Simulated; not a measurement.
# Run report: SnO, single-point calculation

The run: single-point calculation of SnO (slab, 4 atoms in the cell). Method and program: DFT, PBE, dispersion d3bj, plane waves, PAW, no spin polarisation.

The structure derives from a Materials Project entry. Some settings of this run were made unusual or wrong on purpose. Figures and captions count atoms from 1; the log counts them from 0 in places.

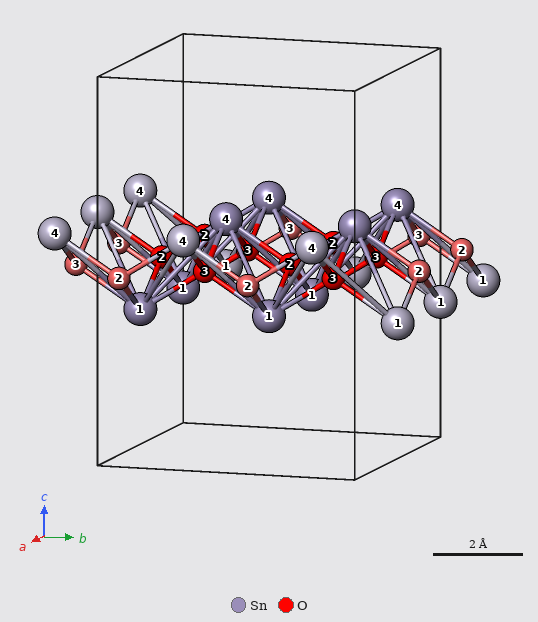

Fig. 1: The input geometry (ball-and-stick view of the 2 × 2 repeat of the cell, with the vacuum cut short, seen slightly off an axis; neighbours outside the cell are drawn fainter; atoms are numbered from 1 in the order of the input).

**Input**
```yaml
crystal:
  lattice:
    - [3.05644738, -1.154e-05, 0.0]
    - [1.16e-05, 3.05644738, 0.0]
    - [0.0, 0.0, 24.5079395]
  atoms:
    - { symbol: Sn, position: [0.7499972411, 0.2500027589, 0.4614157248] }
    - { symbol: O, position: [0.2499972411, 0.2500027589, 0.5] }
    - { symbol: O, position: [0.7499972411, 0.7500027589, 0.5] }
    - { symbol: Sn, position: [0.2499972411, 0.7500027589, 0.5385842752] }
  periodic: [true, true, false]
basis:
  ecutwfc: 420
kpoints:
  mp_grid: { grid: [6, 6, 1] }
hamiltonian:
  xc: pbe
  dispersion: d3bj
scf:
  occupations: { method: gaussian, width: 0.02 }
  max_iter: 50
output:
  forces: true
  eigenvalues: true
  stress: true
efield:
  axis: 3
  amplitude: 0.35
```

Run as:
```bash
dft run input.yaml --threads 2 --pin off --max-ram 5120MiB --backend cpu --events-out ev --progress --plain --runs-dir out
```

**The program's output**
```
Warning: crystal.periodic: the lattice vector that does not repeat stood 0.000° off the slab's normal, 24.508 Å along it as the deck builds it. The run solves the slab on a vector along the normal, 27.582 Å long, with every atom where it was (on the deck's vector they left 22.62 Å outside them, and the widest stretch free of ions among them is 0.95 Å). A fractional position that the run reports is one of the run's cell, which starts as this one, and not of the deck's: it goes into a deck with that cell's vectors. The slab on that cell runs as it stands in a deck that lists each atom with its symbol and moment, types crystal.periodic and leaves out crystal.checkpoint, crystal.saddle_side, crystal.structure_sha256, crystal.space_group, crystal.setting, crystal.reduce_to_primitive, crystal.supercell, crystal.defects and each atom's wyckoff. Where those keys changed the vectors of the plane, lay the indices of each lattice_plane and lattice_line anew on these rows. Along the normal they count this vector already. An outside_sphere can name other atoms there (type this run's as sites). In the order of the run's atom list the slab is: crystal.lattice: [[3.05644738, -1.154e-5, 0.0], [1.16e-5, 3.05644738, 0.0], [-0.0, 0.0, 27.582484329011802]]; position: [0.7499972411, 0.25000275889999996, 0.4099829635669439]; position: [0.24999724109999996, 0.25000275889999996, 0.4442663541046964]; position: [0.7499972411, 0.7500027588999998, 0.4442663541046964]; position: [0.2499972411, 0.7500027588999999, 0.4785497446424489];
Warning: crystal.lattice misses the space group found at crystal.symmetry.tolerance 1.0e-5 in a digit that the deck types, which is why this is a warning: making the lattice exact moves one of its numbers by a whole unit of that number's last typed decimal, or more. The operation that it misses by the most changes a squared length by the fraction 3.93e-8. The run uses the lattice that is a stretch of the typed one, with no rotation, onto the one that keeps every operation to a double's rounding (on a very oblique basis the stretch itself rounds by more); the deck's lattice vector that moved farthest moved by 3.00e-8 Å. To run the lattice as typed, set crystal.symmetry.detect: false (a key that needs symmetry detection or time reversal refuses this as the deck is read). crystal.lattice made exact, in Å and degrees: [[3.05644738, -1.1570000000000001e-5, 0.0], [1.1570000000000001e-5, 3.05644738, 0.0], [0.0, 0.0, 27.582484329011802]]. It is of the cell that the run set for the slab: pasted over the deck's crystal.lattice together with the atoms' positions on it (this notice's atoms.positions_frac where the atoms moved, else slab_cell_height_set's deck.positions_frac) it runs the same cell (given as lengths and angles, that cell in the form's own orientation, a rigid turn of the misfit's size from the one run here, for which a checkpoint.post_process_only pass over this run's state can be refused: where this run relaxes nothing, give such a pass this deck's own crystal.lattice, as typed; behind a relaxation, as crystal.lattice, the state's own cell, identity.cell in its checkpoint.json), and a matrix so pasted ends this notice, except on a very skew basis of the lattice, where the rounding of the pasted numbers themselves can read as a misfit: the cell is then moved again, and that move is told again. The lattice as run is in this notice's lattice.as_run_ang field (Run.prep()["deck_notices"] in Python, the deck_notice line of an events file, deck_notices of dft run --dry-run=json, or deck_notices in record.json in the deck's checkpoint.write directory).
crystal.periodic: the lattice vector that does not repeat stood 0.000° off the slab's normal, 24.508 Å along it as the deck builds it. The run solves the slab on a vector along the normal, 27.582 Å long, with every atom where it was (on the deck's vector they left 22.62 Å outside them, and the widest stretch free of ions among them is 0.95 Å). A fractional position that the run reports is one of the run's cell, which starts as this one, and not of the deck's: it goes into a deck with that cell's vectors. The slab on that cell runs as it stands in a deck that lists each atom with its symbol and moment, types crystal.periodic and leaves out crystal.checkpoint, crystal.saddle_side, crystal.structure_sha256, crystal.space_group, crystal.setting, crystal.reduce_to_primitive, crystal.supercell, crystal.defects and each atom's wyckoff. Where those keys changed the vectors of the plane, lay the indices of each lattice_plane and lattice_line anew on these rows. Along the normal they count this vector already. An outside_sphere can name other atoms there (type this run's as sites). In the order of the run's atom list the slab is: crystal.lattice: [[3.05644738, -1.154e-5, 0.0], [1.16e-5, 3.05644738, 0.0], [-0.0, 0.0, 27.582484329011802]]; position: [0.7499972411, 0.25000275889999996, 0.4099829635669439]; position: [0.24999724109999996, 0.25000275889999996, 0.4442663541046964]; position: [0.7499972411, 0.7500027588999998, 0.4442663541046964]; position: [0.2499972411, 0.7500027588999999, 0.4785497446424489];
Engine: dft, x86_64-unknown-linux-gnu
Pseudopotentials: kind: paw
Pseudopotential: Sn, paw, valence charge 14, recommended cutoff 420 eV (normal), Sn.paw
Pseudopotential: O, paw, valence charge 6, recommended cutoff 420 eV (normal), O.paw
Functional definition: PBE
  parameter kappa = 0.804
  parameter beta = 0.06672455060314922
  exchange = pbe_x(kappa = kappa, mu = beta*pi^2/3)
  correlation = pbe_c(beta = beta)
Crystal: 4 atoms, lattice volume = 257.672 Å³
Basis set: ecut = 420 eV, 5029 PW (Γ), exchange–correlation on 48×48×384 points (8 copies of the dense FFT grid, shifted against one another)
Bands: 24, of which v1, the nominal top of the filled ones, is band 20 counted from 1 (19 counted from 0)
Symmetry: 8 space group operations
k-points: 10 of 36
Non-local potential: Sn, projectors of the file, l = 0: 2, l = 1: 2, l = 2: 2, l = 3: 2
Non-local potential: O, projectors of the file, l = 0: 2, l = 1: 2, l = 2: 1
PAW form: soft (Blöchl's): semilocal exchange-correlation on the pseudo side does not see the compensation charge
PAW one-centre angular grid: Sn, 590 points (default); XC on 64 Gauss nodes
PAW one-centre angular grid: O, 110 points (default); XC on 64 Gauss nodes
Initial density: superposition of atomic densities (neutral atoms: chi_scale 0, normalization atom, screened)
Initial wavefunctions: pseudopotential atomic-orbital guess
Functional: x = pbe(κ = 0.804, μ = 0.2195149727645171), c = pbe(β = 0.06672455060314922)
SCF iter   1: F=—  HF=-13174.001070 eV  |F-HF|=—  |Δ(HF+E_count)|=         —  Δρ=8.81e-2  dr2=1.47e1  ethr=3.10e-3  p=0.092 e·Å  V_vac-E_F(+/−)=6.75/3.22 eV  ⟨swp⟩=17.8  Hψ=2530  notcnv=0
efield: sawtooth ramp at fractional position 0.7305 (placed from the atoms, in the widest stretch of the axis that holds none; the zero of the levels goes with the place), width 0.4275; the density the first Hamiltonian is built on has a dipole p = 0.092 e·Å; `efield.dipole_correction` is off, so that where the cell repeats along the axis the dipole's images put a field D = 6.46e-2 V/Å through it; the planar-averaged density in the ramp window peaks in size at 4.4e-6 e/Å³
preconditioner: auto → none  [insulator: Δε(μ)=1.262 eV  Ē_g=20.974 eV  σ=0.020 eV  W_gap=1.00  n_scr=16 (ndim 8)  ℏωp=13.9 eV  f_vac=0.764  D(μ)=0.00/eV (n_scr^D=0)  ε∞_Penn≈1.4]
SCF iter   2: F=—  HF=-13169.503343 eV  |F-HF|=—  |Δ(HF+E_count)|=    4.50e0  Δρ=3.11e-2  dr2=2.13e0  ethr=3.10e-3  p=0.068 e·Å  V_vac-E_F(+/−)=5.61/1.61 eV  ⟨swp⟩=5.7  Hψ=1003  notcnv=0
SCF iter   3: F=—  HF=-13168.957676 eV  |F-HF|=—  |Δ(HF+E_count)|=   5.46e-1  Δρ=9.90e-3  dr2=1.44e-1  ethr=3.10e-3  p=0.099 e·Å  V_vac-E_F(+/−)=6.45/3.05 eV  ⟨swp⟩=5.4  Hψ=861  notcnv=0
SCF iter   4: F=—  HF=-13168.953962 eV  |F-HF|=—  |Δ(HF+E_count)|=   3.71e-3  Δρ=4.08e-3  dr2=3.13e-2  ethr=3.59e-4  p=0.063 e·Å  V_vac-E_F(+/−)=6.52/2.44 eV  ⟨swp⟩=5.8  Hψ=777  notcnv=0
SCF iter   5: F=—  HF=-13168.962197 eV  |F-HF|=—  |Δ(HF+E_count)|=   8.23e-3  Δρ=1.48e-3  dr2=3.11e-2  ethr=7.82e-5  p=0.108 e·Å  V_vac-E_F(+/−)=6.03/2.80 eV  ⟨swp⟩=8.0  Hψ=1000  notcnv=0
SCF iter   6: F=—  HF=-13168.955766 eV  |F-HF|=—  |Δ(HF+E_count)|=   6.43e-3  Δρ=3.13e-4  dr2=1.04e-4  ethr=7.76e-5  p=0.081 e·Å  V_vac-E_F(+/−)=6.31/2.56 eV  ⟨swp⟩=6.7  Hψ=808  notcnv=0
SCF iter   7: F=—  HF=-13168.955812 eV  |F-HF|=—  |Δ(HF+E_count)|=   4.61e-5  Δρ=7.19e-5  dr2=1.75e-5  ethr=2.61e-7  p=0.081 e·Å  V_vac-E_F(+/−)=6.30/2.55 eV  ⟨swp⟩=4.7  Hψ=857  notcnv=0
SCF iter   8: F=—  HF=-13168.955947 eV  |F-HF|=—  |Δ(HF+E_count)|=   1.35e-4  Δρ=1.47e-5  dr2=1.60e-6  ethr=4.37e-8  p=0.081 e·Å  V_vac-E_F(+/−)=6.29/2.55 eV  ⟨swp⟩=3.7  Hψ=602  notcnv=0
SCF iter   9: F=-13168.955946 eV  HF=-13168.955946 eV  |F-HF|=4.69e-8  |Δ(HF+E_count)|=   2.42e-7  Δρ=3.58e-6  dr2=6.36e-8  ethr=2.50e-10  p=0.081 e·Å  V_vac-E_F(+/−)=6.29/2.55 eV  ⟨swp⟩=14.0  Hψ=2402  notcnv=0
SCF 1 converged in 9 iterations: F = -13168.955946 eV  dr2 = 6.36e-8
  greatest PAW one-centre occupation: 0.997 electrons in one spin orbital (limit 2), on the Sn atom at site 3 (counted from 0), in its partial waves of l = 2
```

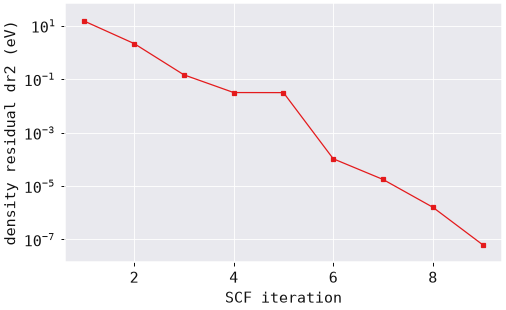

Fig. 2: Convergence of the self-consistent field: density residual dr2 against the SCF iteration. The residual falls at every step.

```
SCF converged after 9 iterations
Free energy (F): -13168.955946 eV
Harris-Foulkes:  -13168.955946 eV  (|F-HF|=4.69e-8)
Internal energy: -13168.955946 eV  (E = F + TS)
E sigma→0 (E₀):  -13168.955946 eV
Fermi energy:    -4.529089 eV
Dipole field:    D = 0.056758 V/Å  (p = 0.080822 e·Å, saw-weighted)
Work function:   not extracted (applied field tilts the vacuum); planar V_es + V_field profile in the machine report
Levels:          The Fermi level and band energies are counted from a zero that moves with the ramp; work functions are not
--- Per-component energies (eV) ---
  E_band       = -892.869538
  E_kinetic    = 790.998377
  E_local      = -92292.688396  (includes V_loc(G=0)·N_el)
  E_nonlocal   = 45.238573
  E_hartree    = 45885.713234
  E_xc         = -925.814992
  E_vxc        = -398.634650  (∫ρ·V_xc dr)
  E_paw        = -8609.139025  (= ΣΔE_a)
  E_vpaw       = -809.206233  (= ΣTr[D̂ρ^β])
  E_aug_tail   = 0.005384  (compensation charges beyond the density's cutoff)
  E_efield     = -0.028288  (sawtooth field / dipole correction)
  E_vefield    = -0.028288  (∫n·V_field dr)
  E_ewald      = 41937.666075
  E_disp       = -0.906889  (pairwise vdW)
  E_smearing   = -0.000000  (= −TS)
  E_closure    = 0.000000  (closes the sum)
  Σ components = -13168.955946   (vs F -13168.955946, Δ=0.00e0)
--- Forces (eV/Å), atoms counted from 1 ---
  atom   1  Sn     0.00000000     0.00000000   -24.17936611
  atom   2  O     -0.00000000    -0.00000000    -0.17634078
  atom   3  O      0.00000000     0.00000000    -0.17634078
  atom   4  Sn     0.00000000     0.00000000    24.53203698
  max |Σ_I F_I| component: 1.07e-5 eV/Å
--- 2D stress c σ (N/m, compression-positive) ---
      107.475819       0.000000       0.000000
        0.000000     107.475819       0.000000
        0.000000       0.000000       0.000000
  P = ½ c Tr σ = 107.4758 N/m
--- Band table (eV; the first three rows and the last of 10) ---
  k-point 0: bands = ["-33.8848", "-32.0779", "-28.9939", "-28.9939", "-28.8922", "-28.4733", "-27.9755", "-27.8602", "-27.8602", "-27.6556", "-27.6345", "-22.8313", "-18.4136", "-16.2283", "-16.2283", "-11.3464", "-11.3464", "-11.3371", "-10.6954", "-7.5184", "-2.2706", "-1.7047", "-0.8708", "-0.1475"]
  k-point 1: bands = ["-33.7288", "-32.1848", "-28.9599", "-28.9141", "-28.7986", "-28.3258", "-28.1687", "-27.7613", "-27.7295", "-27.6691", "-27.5568", "-23.1793", "-18.3628", "-16.2765", "-15.9301", "-12.6180", "-11.7300", "-11.7015", "-10.0934", "-7.2331", "-1.2996", "-1.1819", "-0.8168", "-0.2668"]
  k-point 2: bands = ["-33.3486", "-32.4857", "-28.8595", "-28.7382", "-28.6038", "-28.4438", "-27.9609", "-27.7223", "-27.6779", "-27.6353", "-26.9859", "-24.3037", "-18.0126", "-15.7954", "-15.1112", "-14.8093", "-13.0348", "-12.7197", "-8.6774", "-6.6310", "-2.6884", "-2.0048", "0.0961", "1.0145"]
  k-point 9: bands = ["-32.7785", "-32.7785", "-28.6319", "-28.5448", "-28.1528", "-28.0378", "-27.7439", "-27.7439", "-27.5915", "-27.4963", "-24.9166", "-24.9166", "-20.5398", "-20.5300", "-15.8404", "-15.8404", "-10.1845", "-10.1742", "-5.5231", "-5.3430", "-1.9838", "-1.9838", "-0.7778", "-0.6291"]
```

**Outcome**

| quantity | value |
| --- | --- |
| outcome | converged |
| electrons treated | 40 |
| free energy | −13168.9559 eV |
| Fermi energy | −4.529 eV |
| gap on the k-point mesh | 1.63 eV |
| largest force (length of the vector) | 24.532 eV/Å |
| hardware | 2 threads of Intel Xeon (Granite Rapids), 32 GiB of memory available, shared host |
| wall time | 3 s (CPU time 5.6 s) |
| peak memory | 0.48 GiB |

The input was spoiled on purpose: a lattice far too small (`crystal.lattice`). The atoms are squeezed together and the pressure is enormous. The run converged all the same; its numbers are those of the faulty input and shouldn't be used. Warnings of the run: the structure was made exactly symmetric.
